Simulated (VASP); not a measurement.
# Core-hole spectrum of Mg3BiSb, part 4 of 4

Aim: an X-ray absorption edge of Mg3BiSb by the supercell core-hole method. The cell has space group P3m1, a computed entry that need not be the common form of this compound. The start is a computed cell from the Materials Project.

VASP 6.6.1, plane waves and PAW; the level of theory is named at each step.

So far. Step 2 (Relaxation): At LDA, with these data sets, the largest force is down to 0.0016 eV/Å. Step 4 (L2,3 edge, Wyckoff site Sb c, full hole): The smoothed xx curve reaches a tenth of its top at about 4142 eV.

## 5. L2,3 edge, Wyckoff site Sb c, no hole

This step: supercell core-hole method, r2SCAN, no hole; plane waves and PAW (Sb, Bi_d, Sb, Mg) (VASP 6.6.1).

With CLZ = 0 the final states feel no hole, which shows what the hole does. NBANDS covers the range above the edge.

Contents of INCAR:

```
SYSTEM = Mg3BiSb
PREC = Accurate
ENCUT = 400
EDIFF = 1E-06
NELM = 100
ISMEAR = 0
SIGMA = 0.05
LREAL = .FALSE.
ALGO = Normal
METAGGA = R2SCAN
LASPH = .TRUE.
NBANDS = 368
LWAVE = .FALSE.
LCHARG = .FALSE.
KPAR = 2
ICORELEVEL = 2
CLNT = 1
CLN = 2
CLL = 1
CLZ = 0
CH_LSPEC = .TRUE.
CH_NEDOS = 1500
CH_SIGMA = 0.5
```

Contents of POSCAR:

```
Mg3BiSb
1.0
    9.3286809250      0.0000000000      0.0000000000
   -4.6643404626      8.0788746648      0.0000000000
    0.0000000000      0.0000000000      7.3603450000
Sb Bi Sb Mg
1 4 3 12
Direct
    0.3333333350      0.1666666650      0.2276015587
    0.1666666650      0.3333333350      0.7764624620
    0.1666666650      0.8333333350      0.7764624620
    0.6666666650      0.3333333350      0.7764624620
    0.6666666650      0.8333333350      0.7764624620
    0.3333333350      0.6666666650      0.2276015587
    0.8333333350      0.1666666650      0.2276015587
    0.8333333350      0.6666666650      0.2276015587
    0.0000000000      0.0000000000      0.0044207813
    0.0000000000      0.5000000000      0.0044207813
    0.5000000000      0.0000000000      0.0044207813
    0.5000000000      0.5000000000      0.0044207813
    0.1666666650      0.3333333350      0.3640768459
    0.1666666650      0.8333333350      0.3640768459
    0.6666666650      0.3333333350      0.3640768459
    0.6666666650      0.8333333350      0.3640768459
    0.3333333350      0.1666666650      0.6274383520
    0.3333333350      0.6666666650      0.6274383520
    0.8333333350      0.1666666650      0.6274383520
    0.8333333350      0.6666666650      0.6274383520
```

Contents of KPOINTS:

```
Automatic mesh
0
Gamma
3 3 3
0 0 0
```

PAW data sets: Sb, Bi_d, Sb and Mg (PBE family, release 64).

Run with:

```bash
> mpirun -np 8 vasp_std
```

Output:

```text
[... set-up lines as in an earlier step ...]
 entering main loop
       N       E                     dE             d eps       ncg     rms          rms(c)
DAV:   1     0.428956136148E+03    0.42896E+03   -0.22489E+04  5160   0.212E+02
DAV:   2    -0.310727504183E+03   -0.73968E+03   -0.68642E+03  5352   0.774E+01
DAV:   3    -0.409400202767E+03   -0.98673E+02   -0.94348E+02  6064   0.321E+01
DAV:   4    -0.413080392013E+03   -0.36802E+01   -0.36684E+01  6040   0.642E+00
DAV:   5    -0.413216081326E+03   -0.13569E+00   -0.13561E+00  7808   0.105E+00    0.794E+00
DAV:   6    -0.394260197198E+03    0.18956E+02   -0.27046E+00  5608   0.270E+00    0.454E+00
DAV:   7    -0.394300848676E+03   -0.40651E-01   -0.34052E-01  6536   0.677E-01    0.228E+00
DAV:   8    -0.394366404492E+03   -0.65556E-01   -0.10698E-01  6024   0.348E-01    0.130E+00
DAV:   9    -0.394369254429E+03   -0.28499E-02   -0.16007E-02  6488   0.229E-01    0.247E-01
DAV:  10    -0.394368612291E+03    0.64214E-03   -0.26400E-03  6352   0.823E-02    0.136E-01
DAV:  11    -0.394368723220E+03   -0.11093E-03   -0.33663E-04  7392   0.169E-02    0.258E-02
DAV:  12    -0.394368743487E+03   -0.20268E-04   -0.28671E-05  6208   0.494E-03    0.982E-03
DAV:  13    -0.394368744473E+03   -0.98594E-06   -0.26867E-06  7032   0.140E-03
   1 F= -.39436874E+03 E0= -.39436874E+03  d E =-.585914E-11
 Starting Core_Hole_Spec
 Ending Core_Hole_Spec
```

It took 21 min on 8 MPI ranks of Intel Xeon Platinum 8375C at 2.90GHz (Ice Lake), shared host; peak memory 3.1 GiB.

Parts of OUTCAR (step 5):

```text
   NELECT =     104.0000    total number of electrons

 the core state eigenenergies are
   1-  1s -30409.9016  2s  -4645.4035  2p  -4175.7188  3s   -914.3380  3p   -760.0274
       3d   -524.6798  4s   -147.3797  4p    -99.6265  4d    -29.5617
   2-  1s -90858.7338  2s -16362.8425  2p -14003.0120  3s  -3964.6713  3p  -3288.8059
       3d  -2612.4766  4s   -916.2430  4p   -693.6950  4d   -439.2722  4f   -159.1806
       5s   -156.4662  5p    -93.5549
   3-  1s -90858.7338  2s -16362.8425  2p -14003.0120  3s  -3964.6713  3p  -3288.8059
       3d  -2612.4766  4s   -916.2430  4p   -693.6950  4d   -439.2722  4f   -159.1806
       5s   -156.4662  5p    -93.5549
   4-  1s -90858.7338  2s -16362.8425  2p -14003.0120  3s  -3964.6713  3p  -3288.8059
       3d  -2612.4766  4s   -916.2430  4p   -693.6950  4d   -439.2722  4f   -159.1806
       5s   -156.4662  5p    -93.5549
   5-  1s -90858.7338  2s -16362.8425  2p -14003.0120  3s  -3964.6713  3p  -3288.8059
       3d  -2612.4766  4s   -916.2430  4p   -693.6950  4d   -439.2722  4f   -159.1806
       5s   -156.4662  5p    -93.5549
   6-  1s -30409.9016  2s  -4645.4034  2p  -4175.7188  3s   -914.3380  3p   -760.0274
       3d   -524.6798  4s   -147.3797  4p    -99.6265  4d    -29.5617
   7-  1s -30409.9016  2s  -4645.4034  2p  -4175.7188  3s   -914.3380  3p   -760.0274
       3d   -524.6798  4s   -147.3797  4p    -99.6265  4d    -29.5617
   8-  1s -30409.9016  2s  -4645.4034  2p  -4175.7188  3s   -914.3380  3p   -760.0274
       3d   -524.6798  4s   -147.3797  4p    -99.6265  4d    -29.5617
   9-  1s  -1275.5843  2s    -79.6702  2p    -45.7923
  10-  1s  -1275.5843  2s    -79.6702  2p    -45.7923
  11-  1s  -1275.5843  2s    -79.6702  2p    -45.7923
  12-  1s  -1275.5843  2s    -79.6702  2p    -45.7923
  13-  1s  -1274.4397  2s    -78.7937  2p    -44.9166
[...]
19-  1s  -1274.3214  2s    -78.6974  2p    -44.8203
  20-  1s  -1274.3214  2s    -78.6974  2p    -44.8203

 E-fermi :   4.4451

 k-point     1 :       0.0000    0.0000    0.0000
  band No.  band energies     occupation
    ...
     48       3.3469      2.00000
     49       3.3469      2.00000
     50       3.8852      2.00000
     51       3.8852      2.00000
     52       4.2270      2.00000
     53       4.8829      0.00000
     54       4.8829      0.00000
     55       4.8829      0.00000
     56       5.0905      0.00000
     57       5.6647      0.00000
    ...

  Total       -5.0228026     -5.0228026     -3.2969353      0.0000000      0.0000000     -0.0000000
  in kB      -14.5073275    -14.5073275     -9.5225163      0.0000000      0.0000000     -0.0000000
  external PRESSURE =     -12.8457237 kB  Pullay stress =       0.0000000 kB

 POSITION                                       TOTAL-FORCE (eV/Angst)
 -----------------------------------------------------------------------------------
      2.33217      1.34648      1.67523         0.000000     -0.000000      0.077265
     -0.00000      2.69296      5.71503        -0.000000      0.000000     -0.092960
     -2.33217      6.73240      5.71503         0.000000     -0.000000     -0.092960
      4.66434      2.69296      5.71503         0.000000      0.000000     -0.092960
      2.33217      6.73240      5.71503         0.000000     -0.000000     -0.092964
      0.00000      5.38592      1.67523         0.000000      0.000000      0.077266
      6.99651      1.34648      1.67523         0.000000     -0.000000      0.077266
      4.66434      5.38592      1.67523        -0.000000      0.000000      0.077266
      0.00000      0.00000      0.03254         0.000000      0.000000     -0.000054
     -2.33217      4.03944      0.03254         0.000000     -0.000000     -0.000054
      4.66434      0.00000      0.03254        -0.000000      0.000000     -0.000054
      2.33217      4.03944      0.03254         0.000000     -0.000000     -0.000054
     -0.00000      2.69296      2.67973        -0.000000      0.000000      0.008130
     -2.33217      6.73240      2.67973         0.000000     -0.000000      0.008130
      4.66434      2.69296      2.67973         0.000000      0.000000      0.008130
      2.33217      6.73240      2.67973         0.000000     -0.000000      0.008129
      2.33217      1.34648      4.61816         0.000000     -0.000000      0.007620
      0.00000      5.38592      4.61816        -0.000000     -0.000000      0.007619
      6.99651      1.34648      4.61816        -0.000000      0.000000      0.007619
      4.66434      5.38592      4.61816         0.000000     -0.000000      0.007619
 -----------------------------------------------------------------------------------
    total drift:                                0.000162     -0.000094     -0.017061

  FREE ENERGIE OF THE ION-ELECTRON SYSTEM (eV)
  ---------------------------------------------------
  free  energy   TOTEN  =      -394.3687444733 eV

  energy  without entropy=     -394.3687444733  energy(sigma->0) =     -394.36874447

[... 10 parts as in an earlier step ...]

[... 5 further parts left out ...]
```

This step gave:

| Property | Result |
| --- | --- |
| free energy (TOTEN) | -394.3687 eV |
| Fermi energy | 4.445 eV |
| pressure | -1.285 GPa |

Smoothed further by a Gaussian, to a width of roughly 2 to 2.4 eV in all; heights scale with one over the cell volume; the energy axis is the program's own, and the fall at its high end is where NBANDS ends. Table of imaginary dielectric function times 10^5 by photon energy; read off at these points:

```
photon energy (eV)       xx       zz
           4140.00   1.6e-5   1.3e-5
           4142.50  0.00799  0.00732
           4145.00   0.0737   0.0725
           4147.50    0.109    0.109
           4150.00    0.119    0.125
           4152.50    0.233    0.227
           4155.00    0.355    0.358
           4157.50    0.460    0.462
           4160.00    0.762    0.764
           4162.50     1.30     1.33
           4164.57     1.70     1.79
           4165.00     1.73     1.77
           4167.50     1.45     1.28
           4170.00     1.22     1.24
           4172.50    0.927     1.06
           4175.00    0.645    0.625
           4177.50    0.167    0.163
           4180.00   1.9e-4   1.9e-4
           4182.50        0        0
```

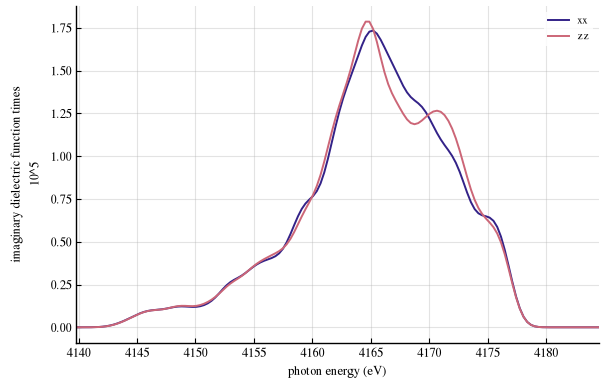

Imaginary dielectric function times 10^5 against photon energy.

The smoothed xx curve reaches a tenth of its top at about 4152 eV.

## 6. Summary

This step: supercell core-hole method, r2SCAN; plane waves and PAW (VASP 6.6.1).

Derived from the runs above.

Core-hole runs:

```
site       hole  cost (core minutes)
Sb c  full hole                246.3
Sb c    no hole                170.7
```

## 7. Outcome

```json
{
 "L2,3 edge of Sb c, full hole": "xx reaches a tenth of its top at 4141.8 eV on the program's axis; share within the next 5 eV of the next 20 eV: 57 %",
 "L2,3 edge of Sb c, no hole": "xx reaches a tenth of its top at 4151.7 eV on the program's axis; share within the next 5 eV of the next 20 eV: 8 %"
}
```

The Sb L2,3 edge, for light polarised along x, reaches a tenth of its top at 4141.8 eV on the program's axis. That mark passes over any weaker pre-edge, and only dipole transitions enter. In the charged run (full hole) weight just under or at the onset may be a state bound to the hole or the highest filled band counted as a final state; this wasn't checked, so onset and share of that run are in doubt. Share of the first 20 eV of absorption that lies within 5 eV of the onset: 8 % with no hole and 57 % with full hole. The hole draws weight to the edge. One site of the element was run (Wyckoff letter c). With 20 atoms and a 3×3×3 mesh the peak shapes still carry the imprint of the mesh, and the holes are close enough to feel one another. The fall at the high end is where NBANDS ends. The method knows neither the spin-orbit splitting of the core shell nor multiplets, so the measured edge has more structure; for so heavy an atom the two spin-orbit partners are separate edges, far apart. The other core electrons stay frozen, so neither the program's energy axis nor the change of TOTEN is an excitation energy; spectra are aligned at the onset when set beside measurement. Not tabulated here, as repeats of values shown or as unfit to read for their mesh, reference level or band range: gaps (L2,3 edge, relaxation, supercell without a hole); pressures of a box with vacuum or a charge (L2,3 edge).

[Lines on the potential files, build, host, timing and source positions are cut from VASP's logs without a mark.]

[Logs are printed without paths, hosts, clocks, repeated set-up lines and the standing remarks that a program may print on its own settings, such as how far it seeks lower states.]

[Hosts, paths, dates, database ids (printed as entryN), source tags and the programs' standing remarks are cut or masked in the printed files.]
